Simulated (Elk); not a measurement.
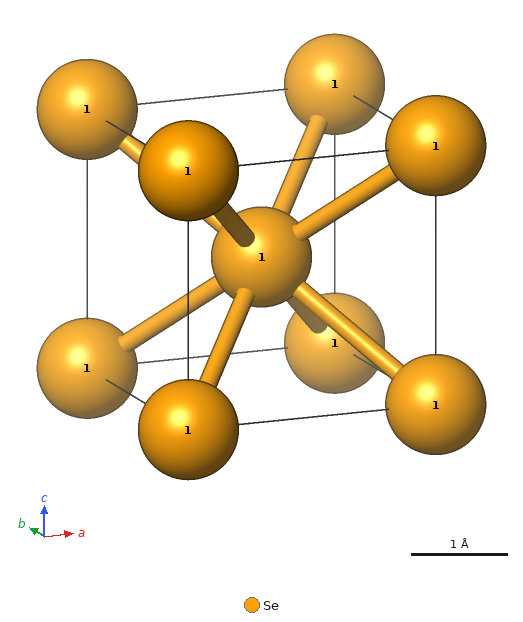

**Figure 1.** The structure (ball-and-stick view of the cell 2 times as large as that of the calculation, set on its symmetry axes, seen slightly off an axis; atoms are numbered from 1 in the order of the input). Near neighbours in the crystal (not all of them lie inside the picture): Se has 8 Se at 2.43 Å.

## Single-point calculation, with input and output: Se

The run: single-point calculation of Se (1 atom in the cell). Method and program: DFT, PBEsol, all-electron APW+lo, Dirac cores, scalar-relativistic bands; ground state, no spin polarisation (Elk 11.2.3 (patched build)).

The structure derives from an entry of the Crystallography Open Database.

Input (elk.in)
```
tasks
  0

xctype
  22

rgkmax
  7.5

gmaxvr
  14.0

lmaxapw
  9

lmaxo
  7

lmaxi
  2

nrmtscf
  1.5

lradstp
  4

nempty
  5

epspot
  1e-06

epsengy
  0.0001

maxscl
  150

swidth
  0.001

sppath
  './'

avec
  -2.65279753375 2.65279753375 2.65279753375
  2.65279753375 -2.65279753375 2.65279753375
  2.65279753375 2.65279753375 -2.65279753375

atoms
  1
  'Se.in'
  1
  0.000000000000 0.000000000000 0.000000000000   0.000 0.000 0.000

ngridk
  12 12 12
```

Run on 1 thread of Arm Neoverse V1, 24 GiB of memory available, shared host.

Command:
```bash
OMP_NUM_THREADS=1 elk
```

Standard output
```
┌─────────────────────────────────┐
│ Elk code version 11.2.3 started │
└─────────────────────────────────┘

Info(readinput): the functional depends on the density's gradient
 twice the muffin-tin radial points are taken where nrmtscf is not given

┌──────────────────┐
│ Current task : 0 │
└──────────────────┘

Warning(gndstate): core states of species 1 leak from the muffin-tin :   0.4081462334E-03

Warning(wrtlin): the occupied levels lie far from the species files' linearisation
 energy, as in boxes, molecules and slabs, so that totals stand high :   0.3909530517
 autolinengy with lorbcnd and nxlo 2 mends most of it

┌──────────────────┐
│ Elk code stopped │
└──────────────────┘
```

INFO.OUT (set-up, first and last loops)
```
┌─────────────────────────┐
│ Elk code version 11.2.3 │
└─────────────────────────┘

All units are atomic (Hartree, Bohr, etc.)

┌─────────────────────────────────────────────────┐
│ Ground-state run starting from atomic densities │
└─────────────────────────────────────────────────┘

Lattice vectors :
  -2.652797534       2.652797534       2.652797534
   2.652797534      -2.652797534       2.652797534
   2.652797534       2.652797534      -2.652797534

Reciprocal lattice vectors :
 -0.7252935146E-17   1.184256474       1.184256474
   1.184256474     -0.7252935146E-17   1.184256474
   1.184256474       1.184256474     -0.7252935146E-17

Unit cell volume      :    74.67449713
Brillouin zone volume :    3.321752713

Muffin-tin inner radius fraction :   0.1000000000E-01

Nuclei treated as point charges

Species : 1 (Se)
 parameters loaded from : Se.in
 name : selenium
 nuclear charge    :   -34.00000000
 electronic charge :    34.00000000
 atomic mass :    143935.2749
 muffin-tin radius :    2.110000000
 number of radial points in muffin-tin :    749
 inner part over the whole radius :   0.9742995371E-02
 number on inner part of muffin-tin    :    533
 approximate nuclear radius :   0.7785908700E-04
 number of mesh points to nuclear radius :    273
 atomic positions (lattice), magnetic fields (Cartesian) :
  1 :   0.00000000  0.00000000  0.00000000    0.00000000  0.00000000  0.00000000

Total number of atoms per unit cell :    1
Total muffin-tin volume :    39.34920616
 ratio of muffin-tin to unit cell volume :   0.5269430350

Spin treatment :
 spin-unpolarised

Number of Bravais lattice symmetries :   48
Number of crystal symmetries         :   48
Crystal has inversion symmetry
Real symmetric eigensolver will be used

k-point grid :     12    12    12
k-point offset :    0.000000000       0.000000000       0.000000000
k-point set is reduced with full crystal symmetry group
Total number of k-points :       72

Muffin-tin radius times maximum |G+k| :    7.500000000
 using average radius
Maximum |G+k| for APW functions       :    3.554502370
Maximum (1/2)|G+k|²                   :    6.317243548
Maximum |G| for potential and density :    14.00000000
Constant for pseudocharge density :    7
 order of it for each species :   14
 order of it for pair densities of each species (exact exchange by exxq0 0: 15) :   11
Radial integration step length :    4

G-vector grid sizes :     21    21    21
Number of G-vectors :     3463

Maximum angular momentum used for
 APW functions            :    9
 outer part of muffin-tin :    7
 inner part of muffin-tin :    2

Total nuclear charge    :   -34.00000000
Total core charge       :    18.00000000
Total valence charge    :    16.00000000
Total excess charge     :    0.000000000
Total electronic charge :    34.00000000

Effective Wigner radius, rₛ :   0.8063710486

Number of empty states         :      5
Total number of valence states :     14
Total number of core states    :     18

Third-order local-orbitals added for an l without core states : T
Total number of local-orbitals :     20

Exchange-correlation functional :     22     0     0
 PBEsol, Phys. Rev. Lett. 100, 136406 (2008)
 gradient requirement :    1
 generalised gradient approximation (GGA)

Smearing type :    3
 Fermi-Dirac
Smearing width :   0.1000000000E-02
Effective electronic temperature (K) :    315.7750248

Mixing type :    3
 Broyden mixing, J. Phys. A: Math. Gen. 17, L317 (1984)

Kohn-Sham potential initialised from atomic data

┌──────────────────────────────┐
│ Self-consistent loop started │
└──────────────────────────────┘

┌─────────────────┐
│ Loop number : 1 │
└─────────────────┘

Energies :
 Fermi                       :     0.47504760382649
 sum of occupied eigenvalues :     -1398.4348687334
 electron kinetic            :      2486.8810198478
 core electron kinetic       :      2277.7501769597
 Coulomb                     :     -4829.2152642659
 Coulomb potential           :     -3765.4231638249
 nuclear-nuclear             :     -396.46390409015
 electron-nuclear            :     -5110.1304323712
 Hartree                     :      677.37907219545
 Madelung                    :     -2946.5036823535
 xc potential                :     -119.89272475631
 exchange                    :     -84.662445247693
 correlation                 :     -1.9636062834614
 electron entropic           :    -0.28976489261045E-04
 total energy                :     -2428.9603249257

Charges :
 core                        :    18.00000000
 valence                     :    16.00000000
 interstitial                :    2.037004453
 muffin-tins (core leakage)
  species : 1 (Se)
   atom 1                    :    31.96299555     (  0.4156810835E-03)
 total in muffin-tins        :    31.96299555
 total calculated charge     :    33.99933780
 total charge                :    34.00000000
 error                       :   0.6622007482E-03

[... loops left out ...]

┌──────────────────┐
│ Loop number : 14 │
└──────────────────┘

Energies :
 Fermi                       :     0.68616528194116
 sum of occupied eigenvalues :     -1391.5683405068
 electron kinetic            :      2487.4320933292
 core electron kinetic       :      2277.7034525439
 Coulomb                     :     -4829.2745677769
 Coulomb potential           :     -3765.3116196261
 nuclear-nuclear             :     -396.46390409015
 electron-nuclear            :     -5110.3844407532
 Hartree                     :      677.57377706638
 Madelung                    :     -2946.6187579639
 xc potential                :     -113.68881420992
 exchange                    :     -84.671086538711
 correlation                 :     -1.9635118655917
 electron entropic           :    -0.27324734519428E-04
 total energy                :     -2428.4771001768

Charges :
 core                        :    18.00000000
 valence                     :    16.00000000
 interstitial                :    2.026321799
 muffin-tins (core leakage)
  species : 1 (Se)
   atom 1                    :    31.97367820     (  0.4081462334E-03)
 total in muffin-tins        :    31.97367820
 total calculated charge     :    33.99936194
 total charge                :    34.00000000
 error                       :   0.6380646217E-03

┌──────────────────────────────┐
│ Self-consistent loop stopped │
└──────────────────────────────┘

Warning : core states of species 1 leak from the muffin-tin :   0.4081462334E-03

Warning : the occupied levels lie far from the species files' linearisation energy :   0.3909530517

Wrote STATE.OUT
```

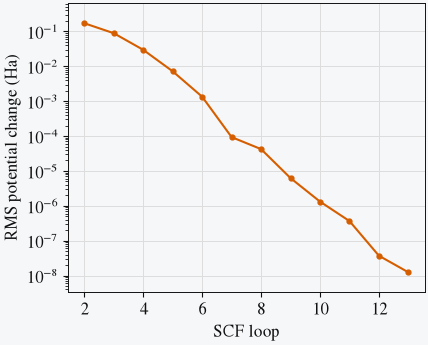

**Figure 2.** Convergence of the self-consistent field: RMS potential change against the SCF loop. The residual falls at every step.

Results in brief

- outcome: converged
- space group (tolerance 0.01 Å): Im-3m (229)
- total energy: −2428.477100 hartree
- Fermi energy: 0.686165 hartree
- wall time: 5.4 s
- peak memory: 0.04 GiB

Remarks

The program warns: core states of species 1 leak from the muffin-tin; the occupied levels lie far from the species files' linearisation energy, as in boxes, molecules and slabs, so that totals stand high :   0.3909530517 autolinengy with lorbcnd and nxlo 2 mends most of it.
